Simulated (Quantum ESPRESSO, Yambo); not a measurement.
CdTe (F-43m), treated twice.

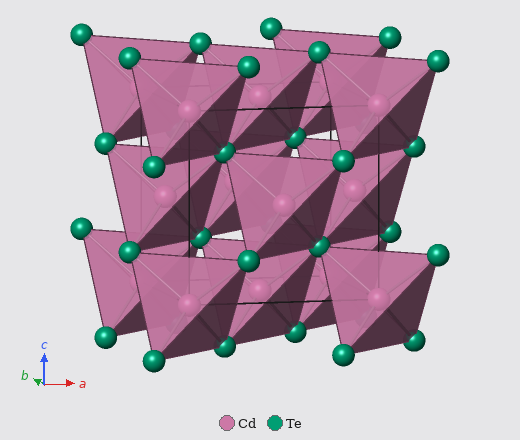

The structure (cadmium pink, tellurium teal). Some periodic images of atoms are drawn too.

```
Cd Te
1.0
     0.00000    3.24000    3.24000
     3.24000    0.00000    3.24000
     3.24000    3.24000    0.00000
Cd Te
1 1
Direct
  0.00000 0.00000 0.00000
  0.25000 0.25000 0.25000
```

The cell and positions come from the Crystallography Open Database and are kept as given unless a step says otherwise. Spin-orbit coupling is left out unless a run names it.

The first (Yambo, G0W0 on PBE, norm-conserving files, 4×4×4 mesh, 137 bands, screening to 156.5 eV, Godby-Needs plasmon pole) moved the gap on the mesh from 0.77 eV to 1.54 eV.

What gap does the second give (Yambo, one-shot COHSEX on PBE, norm-conserving files, 4×4×4 mesh, 137 bands, screening to 156.5 eV, static)?

1.90 eV, that is +0.36 eV from the first. The static limit lacks the factor Z and usually overshoots.

In the one-shot COHSEX run levels were corrected at 1 k point alone, so a gap called «on the mesh» is the least over those, and an edge elsewhere would be missed.

The 4×4×4 mesh is coarse for this cell, which bears on the long-range parts of exchange and screening.

Measured cost of this study's runs, whether or not they are used above (PBE, CdTe, 2 atoms, cutoff 94 Ry), all on 4 MPI ranks of Arm Neoverse V1, shared host:

| program | run | k-mesh | bands | wall time |
| --- | --- | --- | --- | --- |
| Quantum ESPRESSO's pw.x | SCF | 6×6×6 | – | 18 s |
| Quantum ESPRESSO's pw.x | states at fixed density | 4×4×4 | 305 | 66 s |

Each time is that of one step. Some steps read the files of earlier runs, which need not all be listed here.

[Paths, hosts, dates, memory and timing lines, banners, echoed tables and standing remarks are left out of the program output.]

[Logs are printed without paths, hosts, clocks, repeated set-up lines and the standing remarks that a program may print on its own settings, such as how far it seeks lower states.]

[Runs of the session that timed out or met a known fault of the program may be left out.]

[Hosts, paths, dates, database ids (printed as entryN), source tags and the programs' standing remarks are cut or masked in the printed files.]

[This study's Quantum ESPRESSO runs used version 7.5.]
